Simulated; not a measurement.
# SiO2 (P3_121): P_Si, q = −1

Aim: the structure, spin and electronic states of P_Si in SiO2 (P3_121) with charge −1. The model is a cell of 72 host atoms with 1 Si taken out and 1 P put in.

Calculated with an electronic-structure code; plane-wave PAW DFT, r2SCAN, HSE06 and PBE0 form with 0.4 exact exchange; relaxation and single points of a defect supercell at fixed charge in a uniform background.

## (1) The structure

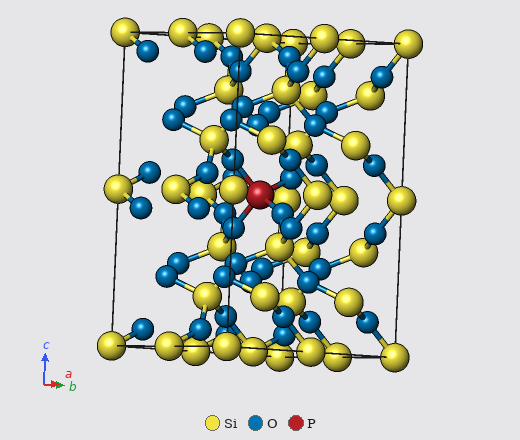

The starting structure, seen slightly off an axis (silicon yellow, oxygen blue, phosphorus red). Bonds to atoms that aren't drawn are left out. Some periodic images of atoms are drawn too.

The cell holds 72 atoms: 23 Si, 48 O and 1 P. Cell: a = 9.842 Å, b = 9.842 Å, c = 10.833 Å, α = 90.0°, β = 90.0°, γ = 120.0°. It derives from SiO2 (space group P3_121). Nearest the centre at fractional (0.266, 0.266, 0.500): P10 at 0.00 Å, O9 at 1.61 Å, O14 at 1.61 Å, O16 at 1.62 Å, O4 at 1.62 Å, Si30 at 3.06 Å, Si38 at 3.06 Å, Si12 at 3.06 Å. The cell carries charge −1.

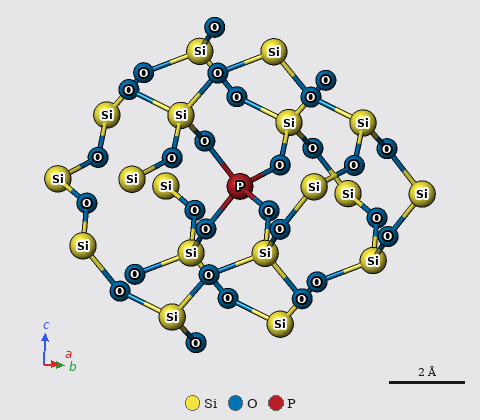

The atoms within 5 Å of the centre.

Coordinates:

```xyz
72
Lattice="9.8422 0.0000 0.0000 -4.9211 8.5236 0.0000 0.0000 0.0000 10.8331" Properties=species:S:1:pos:R:3 pbc="T T T"
Si    1.3066    2.2631    0.0000
Si   -1.1539    1.9987    3.6110
Si    2.3079    0.0000    1.8055
O     0.3072    1.7610    4.2497
O     0.7818    3.6474    0.6387
O    -1.0891    3.1152    2.4442
O     1.3715    1.1466    1.1668
O     3.2424    0.6144    2.9723
O     2.7678    2.5008    4.7778
P     1.3066    2.2631    5.4165
Si   -1.1539    1.9987    9.0276
Si    2.3079    0.0000    7.2220
O     0.3072    1.7610    9.6663
O     0.7818    3.6474    6.0552
O    -1.0891    3.1152    7.8608
O     1.3715    1.1466    6.5833
O     3.2424    0.6144    8.3889
O     2.7678    2.5008   10.1944
Si   -1.1539    6.5249    0.0000
Si   -3.6145    6.2605    3.6110
Si   -0.1527    4.2618    1.8055
O    -2.1533    6.0228    4.2497
O    -1.6787    7.9092    0.6387
O    -3.5496    7.3770    2.4442
O    -1.0891    5.4084    1.1668
O     0.7818    4.8762    2.9723
O     0.3072    6.7626    4.7778
Si   -1.1539    6.5249    5.4165
Si   -3.6145    6.2605    9.0276
Si   -0.1527    4.2618    7.2220
O    -2.1533    6.0228    9.6663
O    -1.6787    7.9092    6.0552
O    -3.5496    7.3770    7.8608
O    -1.0891    5.4084    6.5833
O     0.7818    4.8762    8.3889
O     0.3072    6.7626   10.1944
Si    6.2277    2.2631    0.0000
Si    3.7672    1.9987    3.6110
Si    7.2290    0.0000    1.8055
O     5.2283    1.7610    4.2497
O     5.7029    3.6474    0.6387
O     3.8320    3.1152    2.4442
O     6.2926    1.1466    1.1668
O     8.1635    0.6144    2.9723
O     7.6889    2.5008    4.7778
Si    6.2277    2.2631    5.4165
Si    3.7672    1.9987    9.0276
Si    7.2290    0.0000    7.2220
O     5.2283    1.7610    9.6663
O     5.7029    3.6474    6.0552
O     3.8320    3.1152    7.8608
O     6.2926    1.1466    6.5833
O     8.1635    0.6144    8.3889
O     7.6889    2.5008   10.1944
Si    3.7672    6.5249    0.0000
Si    1.3066    6.2605    3.6110
Si    4.7684    4.2618    1.8055
O     2.7678    6.0228    4.2497
O     3.2424    7.9092    0.6387
O     1.3715    7.3770    2.4442
O     3.8320    5.4084    1.1668
O     5.7029    4.8762    2.9723
O     5.2283    6.7626    4.7778
Si    3.7672    6.5249    5.4165
Si    1.3066    6.2605    9.0276
Si    4.7684    4.2618    7.2220
O     2.7678    6.0228    9.6663
O     3.2424    7.9092    6.0552
O     1.3715    7.3770    7.8608
O     3.8320    5.4084    6.5833
O     5.7029    4.8762    8.3889
O     5.2283    6.7626   10.1944
```

Known beforehand: the electronic dielectric constant, (2.49, 2.49, 2.52), and the static one, (4.64, 4.64, 4.86), computed on the host (DFPT, PBEsol, on the r2SCAN cell), and a cell off the functional's own equilibrium shifts the ionic part.

The cell's shortest repeat is 9.8 Å.

## (2) Geometry, r2SCAN

Random displacements of about 0.05 Å break the site symmetry at the start, so that the relaxation can reach a distorted minimum if there is one. Forces are taken at one point at (¼, ¼, ¼). The cell holds 1 electron more than the neutral one, with a uniform background that keeps it neutral on the whole.

Input file qm1.relax/input.yaml:

```yaml
crystal:
  lattice:
    - [4.92110207, 0.0, 0.0]
    - [-2.46055103, 4.2617994, 0.0]
    - [0.0, 0.0, 5.41653476]
  atoms:
    - { symbol: Si, position: [0.531029, 0.531029, 0.0] }
    - { symbol: Si, position: [0.0, 0.468971, 0.666667] }
    - { symbol: Si, position: [0.468971, 0.0, 0.333333] }
    - { symbol: O, position: [0.269038, 0.413213, 0.784584] }
    - { symbol: O, position: [0.586787, 0.855825, 0.117918] }
    - { symbol: O, position: [0.144175, 0.730962, 0.451251] }
    - { symbol: O, position: [0.413213, 0.269038, 0.215416] }
    - { symbol: O, position: [0.730962, 0.144175, 0.548749] }
    - { symbol: O, position: [0.855825, 0.586787, 0.882082] }
  supercell: [2, 2, 2]
  defects: [{ substitution: { at: 9, symbol: P } }]
total_charge: -1
basis:
  ecutwfc: 500
  xc_grid: 2
hamiltonian:
  xc: r2scan
  pseudopotentials: { kind: paw, paw: { folder: soft_1 } }
kpoints:
  mp_grid: { grid: [1, 1, 1], shift: [0.25, 0.25, 0.25] }
scf:
  occupations: { method: fixed }
  max_iter: 100
output:
  forces: true
  charged_corrections:
    epsilon: [2.49, 2.49, 2.52]
    static_epsilon: [4.64, 4.64, 4.86]
    defect_position: [0.265514, 0.265514, 0.5]
relax:
  f_tol: 0.02
  max_steps: 60
  random_displacement: { amplitude: 0.05, seed: 8796 }
checkpoint:
  write: "../qm1.relax.run"
  compress: false
  write_wavefunctions: true
  write_every: 100000
```

Command:

```
$ dft run input.yaml --threads 8 --pin off --max-ram 18841MiB --backend cpu --events-out ev --progress --plain --runs-dir out
```

Numbers of over 12 decimals in the logs are rounded to 6 here.

The program printed:

```text
[... repeated set-up lines and file paths are left out, and long positions are rounded to six places ...]
Engine: dft, aarch64-unknown-linux-gnu
Pseudopotentials: kind: paw
Pseudopotential: Si, paw, valence charge 4, recommended cutoff 500 eV (meta_gga), soft_1/Si.paw
Pseudopotential: O, paw, valence charge 6, recommended cutoff 500 eV (meta_gga), soft_1/O.paw
Pseudopotential: P, paw, valence charge 5, recommended cutoff 500 eV (meta_gga), soft_1/P.paw
Functional definition: r2SCAN
  parameter k0 = 0.174
  parameter k1 = 0.065
  parameter a1 = 4.9479
  exchange = r2scan_x(k0 = k0, k1 = k1, a1 = a1)
  correlation = r2scan_c
Crystal: 72 atoms, lattice volume = 908.797 Å³
Basis set: ecut = 500 eV, 23025 PW (Γ), exchange–correlation on 144×144×160 points (8 copies of the dense FFT grid, shifted against one another)
Bands: 265, of which v1, the nominal top of the filled ones, is band 193 counted from 1 (192 counted from 0)
Symmetry: 1 space group operations
k-points: 1
Non-local potential: Si, projectors of the file, l = 0: 2, l = 1: 2, l = 2: 1
Non-local potential: O, projectors of the file, l = 0: 2, l = 1: 2, l = 2: 1
Non-local potential: P, projectors of the file, l = 0: 2, l = 1: 2, l = 2: 1
PAW form: soft (Blöchl's): semilocal exchange-correlation on the pseudo side does not see the compensation charge
PAW frozen core: Si, regenerated for the run's functional (the file was generated under x = pbe(κ = 0.804, μ = 0.219515), c = pbe(β = 0.066725))
PAW frozen core: O, regenerated for the run's functional (the file was generated under x = pbe(κ = 0.804, μ = 0.219515), c = pbe(β = 0.066725))
PAW frozen core: P, regenerated for the run's functional (the file was generated under x = pbe(κ = 0.804, μ = 0.219515), c = pbe(β = 0.066725))
PAW one-centre angular grid: Si, 302 points (default); XC on 160 Gauss nodes
PAW one-centre angular grid: O, 302 points (default); XC on 160 Gauss nodes
PAW one-centre angular grid: P, 302 points (default); XC on 160 Gauss nodes
Initial density: superposition of atomic densities (chi_scale 0.1, normalization cell, long waves kept (reshape's long-wave potential 0.07 eV rms))
Initial wavefunctions: pseudopotential atomic-orbital guess
Functional: x = r2scan, c = r2scan; τ floored in thin density (d = 2e-4 eV/Å³)
SCF iter   1: F=—  HF=-42849.486017 eV  |F-HF|=—  |Δ(HF+E_count)|=         —  Δρ=1.25e-1  dr2=1.32e2  dr2_τ=1.59e1  ethr=3.10e-3  ⟨swp⟩=5.0  Hψ=869  notcnv=0  defer=68
preconditioner: auto → Resta (q_TF=auto, 2.365 Å⁻¹)  ε∞=2.9  [insulator: Δε(μ)=0.547 eV  Ē_g=15.124 eV  n_scr=212 (ndim 8)  ℏωp=21.0 eV  f_vac=0.004  ε∞_Penn≈2.9]
SCF iter   2: F=—  HF=-42820.490232 eV  |F-HF|=—  |Δ(HF+E_count)|=    2.90e1  Δρ=4.34e-2  dr2=9.28e0  dr2_τ=2.64e0  ethr=3.10e-3  ⟨swp⟩=4.0  Hψ=620  notcnv=0  defer=70
SCF iter   3: F=—  HF=-42823.075552 eV  |F-HF|=—  |Δ(HF+E_count)|=    2.59e0  Δρ=2.22e-2  dr2=2.76e0  dr2_τ=2.01e-1  ethr=2.40e-3  ⟨swp⟩=3.0  Hψ=280  notcnv=0  defer=70
SCF iter   4: F=—  HF=-42823.910273 eV  |F-HF|=—  |Δ(HF+E_count)|=   8.35e-1  Δρ=1.39e-2  dr2=3.12e0  dr2_τ=1.75e-1  ethr=7.16e-4  ⟨swp⟩=5.0  Hψ=407  notcnv=0  defer=69
SCF iter   5: F=—  HF=-42823.495224 eV  |F-HF|=—  |Δ(HF+E_count)|=   4.15e-1  Δρ=1.76e-3  dr2=2.94e-2  dr2_τ=2.54e-3  ethr=7.16e-4  ⟨swp⟩=4.0  Hψ=428  notcnv=0  defer=70
SCF iter   6: F=—  HF=-42823.502421 eV  |F-HF|=—  |Δ(HF+E_count)|=   7.20e-3  Δρ=8.53e-4  dr2=5.03e-3  dr2_τ=7.00e-4  ethr=7.62e-6  ⟨swp⟩=4.0  Hψ=398  notcnv=0  defer=70
SCF iter   7: F=—  HF=-42823.505261 eV  |F-HF|=—  |Δ(HF+E_count)|=   2.84e-3  Δρ=3.18e-4  dr2=1.13e-3  dr2_τ=1.02e-4  ethr=1.30e-6  ⟨swp⟩=2.0  Hψ=460  notcnv=0  defer=70
SCF iter   8: F=—  HF=-42823.505198 eV  |F-HF|=—  |Δ(HF+E_count)|=   6.28e-5  Δρ=1.04e-4  dr2=1.37e-4  dr2_τ=8.25e-6  ethr=2.92e-7  ⟨swp⟩=3.0  Hψ=391  notcnv=0  defer=70
SCF iter   9: F=—  HF=-42823.505213 eV  |F-HF|=—  |Δ(HF+E_count)|=   1.55e-5  Δρ=4.84e-5  dr2=1.69e-5  dr2_τ=1.82e-6  ethr=3.56e-8  ⟨swp⟩=3.0  Hψ=391  notcnv=0  defer=70
SCF iter  10: F=-42823.505212 eV  HF=-42823.505212 eV  |F-HF|=1.36e-7  |Δ(HF+E_count)|=   1.59e-6  Δρ=1.14e-5  dr2=9.62e-7  dr2_τ=1.26e-7  ethr=2.59e-9  ⟨swp⟩=6.0  Hψ=888  notcnv=0
SCF 1 converged in 10 iterations: F = -42823.505212 eV  dr2 = 9.62e-7
  greatest PAW one-centre occupation: 0.882 electrons in one spin orbital (limit 2), on the O atom at site 8 (counted from 0), in its partial waves of l = 0
relax step   1: F+E_penalty+E_count = -42823.50521192 eV  Δ(F+E_penalty+E_count) = +0.000e0 eV  max|allowed force component| = 4.564e0 eV/Å  Δτ_max = 0.0000 Å  (10 SCF iters, dr2 threshold 1.00e-5 eV, accepted)
[... the SCF cycles and remarks between the steps are left out from here to the last step ...]
relax step   2: F+E_penalty+E_count = -42825.29958977 eV  Δ(F+E_penalty+E_count) = -1.794e0 eV  max|allowed force component| = 2.798e0 eV/Å  Δτ_max = 0.0364 Å  (6 SCF iters, dr2 threshold 1.00e-4 eV, accepted)
relax step   3: F+E_penalty+E_count = -42827.47648339 eV  Δ(F+E_penalty+E_count) = -2.177e0 eV  max|allowed force component| = 2.995e0 eV/Å  Δτ_max = 0.2000 Å  (8 SCF iters, dr2 threshold 1.00e-4 eV, accepted)
relax step   4: F+E_penalty+E_count = -42828.39939101 eV  Δ(F+E_penalty+E_count) = -9.229e-1 eV  max|allowed force component| = 1.328e0 eV/Å  Δτ_max = 0.1970 Å  (6 SCF iters, dr2 threshold 1.00e-4 eV, accepted)
relax step   5: F+E_penalty+E_count = -42828.53153320 eV  Δ(F+E_penalty+E_count) = -1.321e-1 eV  max|allowed force component| = 2.683e0 eV/Å  Δτ_max = 0.1101 Å  (6 SCF iters, dr2 threshold 1.00e-4 eV, accepted)
relax step   6: F+E_penalty+E_count = -42829.08300626 eV  Δ(F+E_penalty+E_count) = -5.515e-1 eV  max|allowed force component| = 9.055e-1 eV/Å  Δτ_max = 0.2000 Å  (7 SCF iters, dr2 threshold 1.00e-4 eV, accepted)
relax step   7: F+E_penalty+E_count = -42829.23550962 eV  Δ(F+E_penalty+E_count) = -1.525e-1 eV  max|allowed force component| = 1.306e0 eV/Å  Δτ_max = 0.0888 Å  (6 SCF iters, dr2 threshold 9.34e-5 eV, accepted)
relax step   8: F+E_penalty+E_count = -42829.35102406 eV  Δ(F+E_penalty+E_count) = -1.155e-1 eV  max|allowed force component| = 1.208e0 eV/Å  Δτ_max = 0.1234 Å  (6 SCF iters, dr2 threshold 1.00e-4 eV, accepted)
relax step   9: F+E_penalty+E_count = -42829.71945481 eV  Δ(F+E_penalty+E_count) = -3.684e-1 eV  max|allowed force component| = 9.452e-1 eV/Å  Δτ_max = 0.2000 Å  (7 SCF iters, dr2 threshold 1.00e-4 eV, accepted)
relax step  10: F+E_penalty+E_count = -42829.87763014 eV  Δ(F+E_penalty+E_count) = -1.582e-1 eV  max|allowed force component| = 9.392e-1 eV/Å  Δτ_max = 0.1950 Å  (7 SCF iters, dr2 threshold 1.00e-4 eV, accepted)
[...]
relax step  26: F+E_penalty+E_count = -42830.57910568 eV  Δ(F+E_penalty+E_count) = -1.310e-3 eV  max|allowed force component| = 7.376e-2 eV/Å  Δτ_max = 0.0119 Å  (7 SCF iters, accepted)
relax step  27: F+E_penalty+E_count = -42830.57941432 eV  Δ(F+E_penalty+E_count) = -3.086e-4 eV  max|allowed force component| = 5.949e-2 eV/Å  Δτ_max = 0.0117 Å  (5 SCF iters, dr2 threshold 5.44e-6 eV, accepted)
relax step  28: F+E_penalty+E_count = -42830.58018805 eV  Δ(F+E_penalty+E_count) = -7.737e-4 eV  max|allowed force component| = 6.637e-2 eV/Å  Δτ_max = 0.0109 Å  (6 SCF iters, dr2 threshold 2.30e-6 eV, accepted)
relax step  29: F+E_penalty+E_count = -42830.58051289 eV  Δ(F+E_penalty+E_count) = -3.248e-4 eV  max|allowed force component| = 2.775e-2 eV/Å  Δτ_max = 0.0188 Å  (7 SCF iters, dr2 threshold 2.87e-6 eV, accepted)
relax step  30: F+E_penalty+E_count = -42830.58051101 eV  Δ(F+E_penalty+E_count) = +1.881e-6 eV  max|allowed force component| = 2.967e-2 eV/Å  Δτ_max = 0.0139 Å  (8 SCF iters, rejected (line search))
relax step  31: F+E_penalty+E_count = -42830.58051298 eV  Δ(F+E_penalty+E_count) = -8.546e-8 eV  max|allowed force component| = 2.770e-2 eV/Å  Δτ_max = 0.0000 Å  (8 SCF iters, accepted)
relax step  32: F+E_penalty+E_count = -42830.58050423 eV  Δ(F+E_penalty+E_count) = +8.750e-6 eV  max|allowed force component| = 2.935e-2 eV/Å  Δτ_max = 0.0143 Å  (8 SCF iters, rejected (line search))
SCF iter   1: F=—  HF=-42830.578856 eV  |F-HF|=—  |Δ(HF+E_count)|=         —  Δρ=5.29e-4  dr2=1.74e-3  dr2_τ=2.40e-2  ethr=4.57e-6  ⟨swp⟩=6.0  Hψ=529  notcnv=0  defer=70
SCF iter   2: F=—  HF=-42830.580140 eV  |F-HF|=—  |Δ(HF+E_count)|=   1.28e-3  Δρ=3.23e-4  dr2=6.80e-4  dr2_τ=3.01e-5  ethr=4.51e-7  ⟨swp⟩=2.0  Hψ=457  notcnv=0  defer=70
SCF iter   3: F=—  HF=-42830.580037 eV  |F-HF|=—  |Δ(HF+E_count)|=   1.03e-4  Δρ=1.56e-4  dr2=1.48e-4  dr2_τ=2.39e-5  ethr=1.76e-7  ⟨swp⟩=2.0  Hψ=381  notcnv=0  defer=70
SCF iter   4: F=—  HF=-42830.580024 eV  |F-HF|=—  |Δ(HF+E_count)|=   1.25e-5  Δρ=5.56e-5  dr2=1.40e-5  dr2_τ=1.74e-6  ethr=3.83e-8  ⟨swp⟩=3.0  Hψ=349  notcnv=0  defer=66
SCF iter   5: F=—  HF=-42830.580768 eV  |F-HF|=—  |Δ(HF+E_count)|=   7.44e-4  Δρ=1.62e-5  dr2=2.17e-6  dr2_τ=2.49e-7  ethr=3.62e-9  ⟨swp⟩=3.0  Hψ=384  notcnv=0  defer=66
SCF iter   6: F=—  HF=-42830.580768 eV  |F-HF|=—  |Δ(HF+E_count)|=   2.77e-8  Δρ=7.38e-6  dr2=3.77e-7  dr2_τ=3.81e-8  ethr=5.61e-10  ⟨swp⟩=3.0  Hψ=347  notcnv=0  defer=66
SCF iter   7: F=-42830.580768 eV  HF=-42830.580768 eV  |F-HF|=1.75e-8  |Δ(HF+E_count)|=   7.72e-8  Δρ=2.92e-6  dr2=5.46e-8  dr2_τ=4.16e-9  ethr=2.59e-11  ⟨swp⟩=5.0  Hψ=920  notcnv=0
SCF 33 converged in 7 iterations: F = -42830.580768 eV  dr2 = 5.46e-8
relax step  33: F+E_penalty+E_count = -42830.58076797 eV  Δ(F+E_penalty+E_count) = -2.550e-4 eV  max|allowed force component| = 5.918e-3 eV/Å  Δτ_max = 0.0071 Å  (7 SCF iters, accepted)
NSCF: frozen V_eff on 1 k-points
the band table was solved once a step of the walk had ended and its energy, with any forces and stress, was formed, with the checks that follow a solve (1400 applications of the Hamiltonian). They found nothing against the state; [...]
iter 1 solved again at ethr=1.42e-11 eV; its pass at ethr=3.10e-3 eV (dr2=5.47e-8 eV) is discarded
SCF iter   1: F=—  HF=-42830.580768 eV  |F-HF|=—  |Δ(HF+E_count)|=         —  Δρ=2.92e-6  dr2=5.46e-8  dr2_τ=4.16e-9  ethr=1.42e-11  ⟨swp⟩=1.0  Hψ=736  notcnv=0
SCF iter   2: F=-42830.580768 eV  HF=-42830.580768 eV  |F-HF|=2.64e-9  |Δ(HF+E_count)|=   4.12e-9  Δρ=1.37e-6  dr2=1.31e-8  dr2_τ=4.52e-10  ethr=1.42e-11  ⟨swp⟩=4.0  Hψ=654  notcnv=0
SCF 34 converged in 2 iterations: F = -42830.580768 eV  dr2 = 1.31e-8
NSCF: frozen V_eff on 1 k-points
the band table was solved once a step of the walk had ended and its energy, with any forces and stress, was formed, with the checks that follow a solve (934 applications of the Hamiltonian). They found nothing against the state; [...]
SCF converged after 2 iterations
Free energy (F): -42830.580768 eV
Harris-Foulkes:  -42830.580768 eV  (|F-HF|=2.64e-9)
Internal energy: -42830.580768 eV  (E = F + TS)
E sigma→0 (E₀):  -42830.580768 eV
Fermi energy:    5.612514 eV
--- Per-component energies (eV) ---
  E_band       = -1921.182421
  E_kinetic    = 9438.501906
  E_local      = -23511.867754  (includes V_loc(G=0)·N_el)
  E_nonlocal   = 3003.222580
  E_hartree    = 8641.765797
  E_xc         = -4745.044055
  E_vxc        = -6249.232324  (∫ρ·V_xc dr)
  E_paw        = -20451.749717  (= ΣΔE_a)
  E_vpaw       = -2275.945295  (= ΣTr[D̂ρ^β])
  E_aug_tail   = 0.013554  (compensation charges beyond the density's cutoff)
  E_vtau       = 390.593318  (kinetic-family band-sum trace: ∫τ·v_τ [+ j·A + Jᵃ·Aᵃ] dr)
  E_ewald      = -15202.041101
  E_core_change = -3.381978  (= ΣΔE_core)
  E_smearing   = -0.000000  (= −TS)
  E_closure    = 0.000000  (closes the sum)
  E_deformation_potential = -11.841521  (in the stress; not in F)
  Σ components = -42830.580768   (vs F -42830.580768, Δ=0.00e0)
--- Forces (eV/Å), atoms counted from 1 ---
  atom   1  Si    -0.00098849    -0.00074665     0.00129929
  atom   2  Si    -0.00260804     0.00257154    -0.00183860
  [... 1 atom left out ...]
  atom   4  O      0.00044302    -0.00151431     0.00319827
  [... 4 atoms left out ...]
  atom   9  O      0.00587551     0.00127223     0.00038645
  atom  10  P      0.00094552     0.00197585    -0.00051971
  [... 1 atom left out ...]
  atom  12  Si     0.00067958     0.00289618    -0.00041640
  [... 1 atom left out ...]
  atom  14  O     -0.00130328    -0.00463773    -0.00142584
  [... 1 atom left out ...]
  atom  16  O     -0.00287911    -0.00082328     0.00185039
  [... 13 atoms left out ...]
  atom  30  Si     0.00159164    -0.00091160    -0.00039366
  [... 1 atom left out ...]
  atom  32  O      0.00041607    -0.00020912     0.00021015
  [... 5 atoms left out ...]
  atom  38  Si     0.00044940     0.00043801     0.00169517
  [... 34 atoms left out ...]
  max |Σ_I F_I| component: 1.86e-3 eV/Å
--- Charged-cell corrections in eV (Makov–Payne, q = -1.000 e, ε = [4.640, 4.640, 4.860]) ---
  F (periodic)     = -42830.580768  (uncorrected; the corrections below are reported, never added to it)
  E_corr1          = +0.447975  (monopole, q²α_M/2ε̄L, of the cell on which ε is isotropic)
  F Makov-Payne    = -42830.132793  (F + E_corr1; no measured alignment; for a localised charge, not one spread in a band: unchecked)
  no potential alignment in this run, which stands beside a crystal: run the host's input off dft write-host-input, and read the two finished runs by dft place-levels (neither reads a slab, a wire or a sheet, whose cell leaves a vacuum)
--- Band table (eV) ---
  k-point 0: bands = ["-18.2659", "-18.1016", "-18.0673", "-18.0307", [... 257 left out ...] "14.9110", "14.9436", "15.0159", "15.0899"]
--- Relaxed structure (33 steps of the walk, 30 accepted, 0 SCFs on fresh bases) ---
  F+E_penalty+E_count = -42830.58076797 eV   max|allowed force component| = 5.918e-3 eV/Å
  atoms:
    - { symbol: Si, position: [0.263725, 0.264290, -0.002121] }
    - { symbol: Si, position: [0.000877, 0.216365, 0.325070] }
    [... 1 atom left out ...]
    - { symbol: O, position: [0.127903, 0.168050, 0.360014] }
    [... 4 atoms left out ...]
    - { symbol: O, position: [0.416615, 0.310261, 0.447846] }
    - { symbol: P, position: [0.250907, 0.289836, 0.503262] }
    [... 1 atom left out ...]
    - { symbol: Si, position: [0.230750, 0.005945, 0.654121] }
    [... 1 atom left out ...]
    - { symbol: O, position: [0.346876, 0.409365, 0.634213] }
    [... 1 atom left out ...]
    - { symbol: O, position: [0.193532, 0.124412, 0.579524] }
    [... 13 atoms left out ...]
    - { symbol: Si, position: [0.249330, 0.491170, 0.681221] }
    [... 1 atom left out ...]
    - { symbol: O, position: [0.279607, 0.904877, 0.565777] }
    [... 5 atoms left out ...]
    - { symbol: Si, position: [0.490066, 0.247816, 0.343989] }
    [... 34 atoms left out ...]
```

It took 5.2 min on 8 threads of Arm Neoverse V1, shared host; peak memory 2.2 GiB.

(Part 1 of 3 ends here.)

[Logs are printed without paths, hosts, clocks, repeated set-up lines and the standing remarks that a program may print on its own settings, such as how far it seeks lower states.]

[Hosts, paths, dates, database ids (printed as entryN), source tags and the programs' standing remarks are cut or masked in the printed files.]

[A defect's name tells the site on which it was built; relaxed atoms can leave that site.]

[For some hosts the program warned that the k-mesh of the response run may be too coarse for force constants and the static dielectric constant; such warnings are not shown here.]
